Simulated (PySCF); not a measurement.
# methyl isopropyl ketone (C₅H₁₀O): electronic excitations at several levels of theory, part 2 of 2

PySCF 2.14.0. Atoms count from 0. The steps go on from the part before.

### Step 6. TDDFT and polarisability: PBE0/def2-SVP

The job: settings as JSON, then the geometry in Å.

```
{"job": {"kind": "uv", "xc": "PBE0", "basis": "def2-SVP"}, "charge": 0, "multiplicity": 1}
C      2.115432     0.330028    -0.048647
C      0.917667    -0.555776     0.200166
O      1.022912    -1.595741     0.805604
C     -0.426805    -0.082418    -0.344829
C     -1.463426    -1.191420    -0.279022
C     -0.891890     1.173264     0.399734
H      2.242004     0.514578    -1.127052
H      1.981721     1.311920     0.430547
H      3.014270    -0.151740     0.355191
H     -0.255717     0.200421    -1.400559
H     -1.660485    -1.474641     0.765468
H     -2.409887    -0.866506    -0.736646
H     -1.116113    -2.095661    -0.798474
H     -1.863551     1.509786     0.007903
H     -0.186559     2.010940     0.296990
H     -1.019573     0.962970     1.473627
```

Method: TDDFT PBE0/def2-SVP, vertical, gas phase, core orbitals frozen in the response.

Standard output:

```text
coarse grid: 12720 points
cycle   1  E = -271.0785344154  dE =  5.086e-01  |g| = 7.929e-01  |ddm| = 3.905e+00
cycle   2  E = -270.7121652542  dE =  3.664e-01  |g| = 1.574e+00  |ddm| = 3.751e+00
cycle   3  E = -271.2081401740  dE = -4.960e-01  |g| = 1.678e-01  |ddm| = 2.948e+00
cycle   4  E = -271.2147671523  dE = -6.627e-03  |g| = 5.206e-02  |ddm| = 2.126e-01
cycle   5  E = -271.2154001541  dE = -6.330e-04  |g| = 9.454e-03  |ddm| = 6.143e-02
cycle   6  E = -271.2154189952  dE = -1.884e-05  |g| = 3.396e-03  |ddm| = 1.170e-02
cycle   7  E = -271.2154215400  dE = -2.545e-06  |g| = 7.839e-04  |ddm| = 5.653e-03
final grid: 120968 points
cycle   8  E = -271.2614849801  dE = -1.885e-05  |g| = 1.185e-02  |ddm| = 3.406e-02
cycle   9  E = -271.2614186957  dE =  6.628e-05  |g| = 2.171e-02  |ddm| = 3.379e-02
cycle  10  E = -271.2615147550  dE = -9.606e-05  |g| = 2.532e-03  |ddm| = 2.442e-02
cycle  11  E = -271.2615161751  dE = -1.420e-06  |g| = 1.348e-04  |ddm| = 2.729e-03
cycle  12  E = -271.2615161791  dE = -3.962e-09  |g| = 6.883e-05  |ddm| = 3.141e-04
cycle  13  E = -271.2615161803  dE = -1.199e-09  |g| = 1.613e-05  |ddm| = 1.002e-04
cycle  14  E = -271.2615161804  dE = -7.878e-11  |g| = 3.165e-06  |ddm| = 2.451e-05
converged SCF energy = -271.2615161804

Static polarisability (au): isotropic 56.214, principal 48.270 58.879 61.494

Singlet excitations
state   eV       nm        f      main configurations
  1   4.4374    279.4   0.00008   H->L 0.98
  2   7.3554    168.6   0.00732   H->L+1 0.99
  3   7.9555    155.8   0.00760   H-1->L 0.57, H-2->L 0.41
  4   8.1505    152.1   0.00270   H-3->L 0.47, H-4->L 0.32, H-2->L 0.11
  5   8.2282    150.7   0.04424   H-2->L 0.37, H-1->L 0.27, H-3->L 0.27
  6   8.4776    146.2   0.00424   H->L+2 0.88
  7   8.5986    144.2   0.00607   H->L+3 0.95
  8   9.1926    134.9   0.03346   H->L+4 0.83
  9   9.2716    133.7   0.02857   H-5->L 0.33, H-4->L 0.13, H-7->L 0.12
 10   9.2919    133.4   0.11079   H-4->L 0.28, H-5->L 0.16, H->L+4 0.14

Triplet excitations (Tamm-Dancoff, eV): 3.7906 5.9674 7.2440 7.5225
```

Wall time 31 s (1 thread, shared host).

In short: HOMO -6.99 eV, LUMO -0.18 eV; lowest singlet 4.44 eV.

### Step 7. TDDFT and polarisability: PBE0/def2-TZVP

Settings changed since step 6:

```diff
@@ -1,2 +1,2 @@
-{"job": {"kind": "uv", "xc": "PBE0", "basis": "def2-SVP"}, "charge": 0, "multiplicity": 1}
+{"job": {"kind": "uv", "xc": "PBE0", "basis": "def2-TZVP"}, "charge": 0, "multiplicity": 1}
 C      2.115432     0.330028    -0.048647
```

Method: TDDFT PBE0/def2-TZVP, vertical, gas phase, core orbitals frozen in the response.

Standard output:

```text
coarse grid: 12720 points
cycle   1  E = -271.4292740499  dE =  5.382e-01  |g| = 8.245e-01  |ddm| = 2.777e+00
cycle   2  E = -271.0492800141  dE =  3.800e-01  |g| = 1.634e+00  |ddm| = 6.169e+00
cycle   3  E = -271.5609250694  dE = -5.116e-01  |g| = 1.939e-01  |ddm| = 5.373e+00
cycle   4  E = -271.5692155901  dE = -8.291e-03  |g| = 5.928e-02  |ddm| = 1.750e-01
cycle   5  E = -271.5699968332  dE = -7.812e-04  |g| = 1.105e-02  |ddm| = 4.958e-02
cycle   6  E = -271.5700215928  dE = -2.476e-05  |g| = 3.973e-03  |ddm| = 1.194e-02
cycle   7  E = -271.5700249979  dE = -3.405e-06  |g| = 8.535e-04  |ddm| = 5.953e-03
final grid: 120968 points
cycle   8  E = -271.5581359070  dE = -6.405e-05  |g| = 1.225e-02  |ddm| = 7.863e-02
cycle   9  E = -271.5580691357  dE =  6.677e-05  |g| = 2.238e-02  |ddm| = 2.646e-02
cycle  10  E = -271.5581649907  dE = -9.586e-05  |g| = 2.826e-03  |ddm| = 2.150e-02
cycle  11  E = -271.5581665857  dE = -1.595e-06  |g| = 2.373e-04  |ddm| = 3.432e-03
cycle  12  E = -271.5581665982  dE = -1.249e-08  |g| = 9.682e-05  |ddm| = 3.143e-04
cycle  13  E = -271.5581666004  dE = -2.187e-09  |g| = 2.541e-05  |ddm| = 1.025e-04
cycle  14  E = -271.5581666005  dE = -1.601e-10  |g| = 4.078e-06  |ddm| = 2.392e-05
converged SCF energy = -271.5581666005

Static polarisability (au): isotropic 63.243, principal 54.248 66.129 69.351

Singlet excitations
state   eV       nm        f      main configurations
  1   4.4253    280.2   0.00011   H->L 0.98
  2   6.8698    180.5   0.00963   H->L+1 0.98
  3   7.8312    158.3   0.01134   H-1->L 0.57, H-2->L 0.37
  4   7.9304    156.3   0.02621   H->L+2 0.76, H-2->L 0.20
  5   8.0374    154.3   0.00399   H-3->L 0.47, H->L+3 0.24, H-4->L 0.22
  6   8.0503    154.0   0.00388   H->L+3 0.65
  7   8.1396    152.3   0.02184   H-2->L 0.27, H-1->L 0.26, H-3->L 0.25
  8   8.5783    144.5   0.03784   H->L+4 0.94
  9   8.9490    138.5   0.03814   H->L+5 0.73, H->L+7 0.17
 10   9.0508    137.0   0.01398   H->L+7 0.40, H->L+6 0.27, H->L+5 0.18

Triplet excitations (Tamm-Dancoff, eV): 3.8117 5.9786 6.7672 7.4550
```

Run time: 74 s. Hardware: 1 thread, shared host.

This run: HOMO -7.10 eV, LUMO -0.35 eV; lowest singlet 4.43 eV.

### Step 8. Ultraviolet spectrum: PBE0/aug-cc-pVDZ

Settings changed since step 7:

```diff
@@ -1,2 +1,2 @@
-{"job": {"kind": "uv", "xc": "PBE0", "basis": "def2-TZVP"}, "charge": 0, "multiplicity": 1}
+{"job": {"kind": "uv", "xc": "PBE0", "basis": "aug-cc-pVDZ"}, "charge": 0, "multiplicity": 1}
 C      2.115432     0.330028    -0.048647
```

With the program's defaults for keys left out, this is: TDDFT PBE0/aug-cc-pVDZ, vertical, gas phase, core orbitals frozen in the response.

Standard output:

```text
coarse grid: 12720 points
cycle   1  E = -271.3478097274  dE =  5.708e-01  |g| = 7.849e-01  |ddm| = 1.021e+01
cycle   2  E = -270.9800105842  dE =  3.678e-01  |g| = 1.572e+00  |ddm| = 3.546e+00
cycle   3  E = -271.4740594462  dE = -4.940e-01  |g| = 1.808e-01  |ddm| = 2.356e+00
cycle   4  E = -271.4816098644  dE = -7.550e-03  |g| = 5.237e-02  |ddm| = 4.619e-01
cycle   5  E = -271.4822493588  dE = -6.395e-04  |g| = 1.011e-02  |ddm| = 1.347e-01
cycle   6  E = -271.4822714472  dE = -2.209e-05  |g| = 3.534e-03  |ddm| = 3.223e-02
cycle   7  E = -271.4822742477  dE = -2.801e-06  |g| = 7.785e-04  |ddm| = 8.607e-03
final grid: 120968 points
cycle   8  E = -271.4900771006  dE = -3.004e-05  |g| = 1.175e-02  |ddm| = 2.666e-01
cycle   9  E = -271.4900155371  dE =  6.156e-05  |g| = 2.111e-02  |ddm| = 6.155e-02
cycle  10  E = -271.4901065784  dE = -9.104e-05  |g| = 2.857e-03  |ddm| = 3.129e-02
cycle  11  E = -271.4901083256  dE = -1.747e-06  |g| = 1.683e-04  |ddm| = 5.174e-03
cycle  12  E = -271.4901083316  dE = -5.951e-09  |g| = 9.593e-05  |ddm| = 7.702e-04
cycle  13  E = -271.4901083339  dE = -2.303e-09  |g| = 2.122e-05  |ddm| = 2.969e-04
cycle  14  E = -271.4901083340  dE = -1.241e-10  |g| = 3.374e-06  |ddm| = 7.541e-05
converged SCF energy = -271.4901083340

Static polarisability (au): isotropic 66.182, principal 56.636 69.149 72.762

Singlet excitations
state   eV       nm        f      main configurations
  1   4.3951    282.1   0.00011   H->L 0.84, H->L+1 0.12
  2   5.9808    207.3   0.01023   H->L+1 0.84, H->L 0.12
  3   6.6284    187.0   0.02079   H->L+2 0.96
  4   6.6578    186.2   0.00399   H->L+3 0.93
  5   6.8401    181.3   0.01395   H->L+4 0.93
  6   7.3687    168.3   0.00327   H->L+5 0.94
  7   7.4130    167.3   0.00578   H->L+6 0.79, H->L+7 0.13
  8   7.5013    165.3   0.00950   H->L+7 0.83, H->L+6 0.13
  9   7.5851    163.5   0.00041   H->L+8 0.91
 10   7.7512    160.0   0.00669   H-1->L 0.56, H-2->L 0.34

Triplet excitations (Tamm-Dancoff, eV): 3.7930 5.9184 5.9947 6.5758
```

Wall time 63 s (1 thread, shared host).

This run: HOMO -7.09 eV, LUMO -0.48 eV; lowest singlet 4.40 eV.

### Step 9. Comparing the runs: electronic excitations

Excitations and ground-state properties, with basis size and wall time:

```tsv
run	lowest singlet (eV)	brightest (eV)	f	gap (eV)	α (Å³)	μ (D)	functions	time
wB97X-D/def2-SVPD	4.46	9.28	0.129	10.50	9.54	3.03	203	1.9 min
LC-wPBE/def2-SVPD	4.45	9.60	0.098	11.87	9.30	3.04	203	2.2 min
PBE0/6-31G*	4.43	9.13	0.067	6.81	8.05	2.70	104	23 s
PBE0/def2-SVP	4.44	9.29	0.111	6.81	8.33	2.74	134	31 s
PBE0/def2-TZVP	4.43	8.95	0.038	6.75	9.37	2.87	246	74 s
PBE0/aug-cc-pVDZ	4.40	6.63	0.021	6.61	9.81	2.93	228	63 s
```

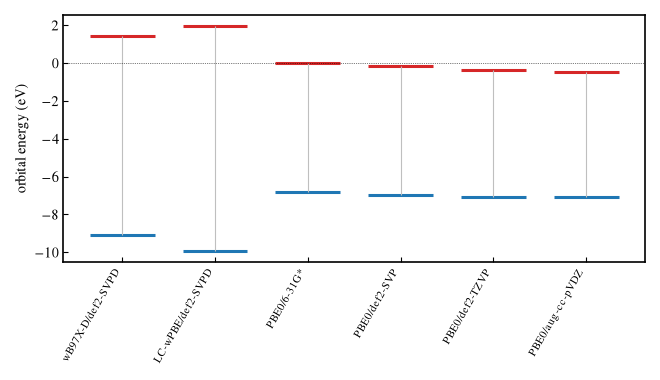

HOMO (blue) and LUMO (red) run by run.

Measured dipole: 2.77 D (unstated (gas or solution; conformer average); Muller, Mokrushina, Arlt, J. Chem. Eng. Data 57 (2012) 1231, supporting information).

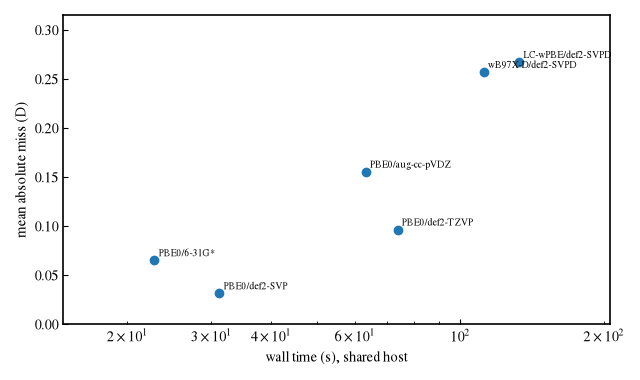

Cost against miss for the measured dipole.

### Step 10. What came out

What follows sums up all 2 parts.

| quantity | value |
| --- | --- |
| point group | C1 |
| rotational constants (main isotopes) | 4.73, 3.01, 2.14 GHz |
| lowest singlet (wB97X-D/def2-SVPD) | 4.46 eV (278 nm), f = 0.000 |
| brightest single state of those computed | state 10, 9.28 eV, f = 0.129 |
| lowest triplet | 3.92 eV |
| vertical ionisation energy (ΔSCF) | 9.41 eV |
| range of the lowest singlet | 4.40 to 4.46 eV |

What this shows: Single values in the summary come from the first run of each kind that ended normally (wB97X-D/def2-SVPD), which need not be the best level. Relaxing lowered the energy by 0.056 eV in 5 steps; the close pair that moved most is C1–O2, from 1.231 to 1.208 Å. No frequency check was run at this level, so the end point may be a saddle. The first singlet state (HOMO→LUMO 0.95) lies at 4.46 eV and is dark; of the 10 states computed, the strongest absorption comes from state 10 at 9.28 eV (the last computed, so partners may be missing). The lowest triplet lies 0.53 eV below the lowest singlet (triplets in Tamm-Dancoff, singlets in full TDDFT). At wB97X-D/def2-SVPD, the highest states lie near or above the ionisation energy, where they hang on the basis. The orbital energy would give 9.09 eV for ionisation, ΔSCF gives 9.41 eV. The dipole moment, 3.03 D, compares with 2.77 D measured (one conformer here). The lowest singlet runs from 4.40 eV (PBE0/aug-cc-pVDZ) to 4.46 eV (wB97X-D/def2-SVPD), while the orbital gap spans 6.61 to 11.87 eV. The lowest state need not be the same one in every run. The runs solved for a few states only, so the brightest column depends on that window. For the measured dipole, PBE0/def2-SVP misses least (0.03 D, 31 s) and LC-wPBE/def2-SVPD most (0.27 D, 2.2 min); the quickest, PBE0/6-31G*, misses by 0.07 D in 23 s. One molecule ranks no method: errors cancel, and vibration and temperature are missing from all runs.
